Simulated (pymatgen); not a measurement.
# Diffraction lines of BaCoO₃

BaCoO₃ is hexagonal, space group P6₃/mmc (No. 194). The X-ray powder pattern was calculated from the crystal structure from 0° to 40° for X-rays of 0.8266 Å (kinematic theory, neutral, spherical atoms, the atoms at rest). Lines under 2 % of the strongest are left out.

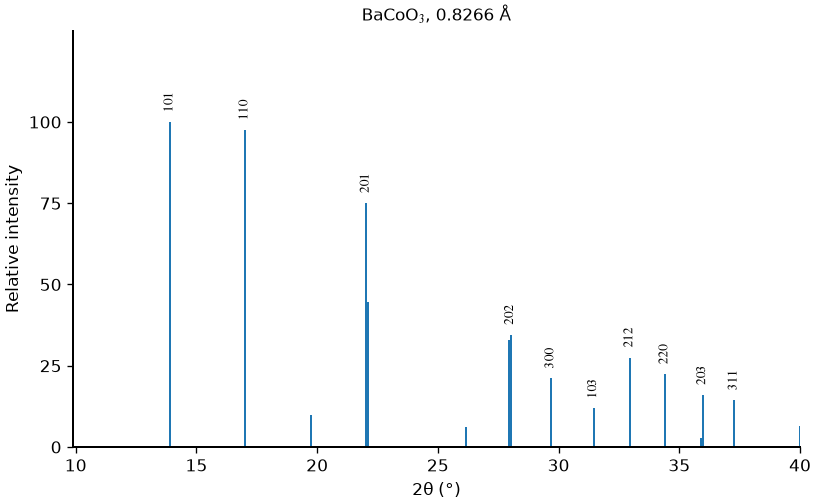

**(110) stands at 17.01° and (002) at 19.75°. What are a and c of this hexagonal cell?** (110) gives a = d√(4(h² + hk + k²)/3) = 2.795 × 2.000 = 5.59 Å; (002) gives c = 2d = 2 × 2.410 = 4.82 Å.

**Where would the line at 22.09° stand with Cr Kα radiation (2.291 Å)?** The spacing stays at 2.157 Å, so sin θ = 2.291 / (2 × 2.157) = 0.5311 and 2θ = 64.1°.

**Which spacing of lattice planes gives the strongest line?** d = λ / (2 sin θ) = 0.8266 / (2 × sin 6.950°) = 3.416 Å; the planes are (101).

The run (pymatgen, X-ray powder pattern, BaCoO3) took 1.3 s on 1 thread of Arm Neoverse V2, shared host.
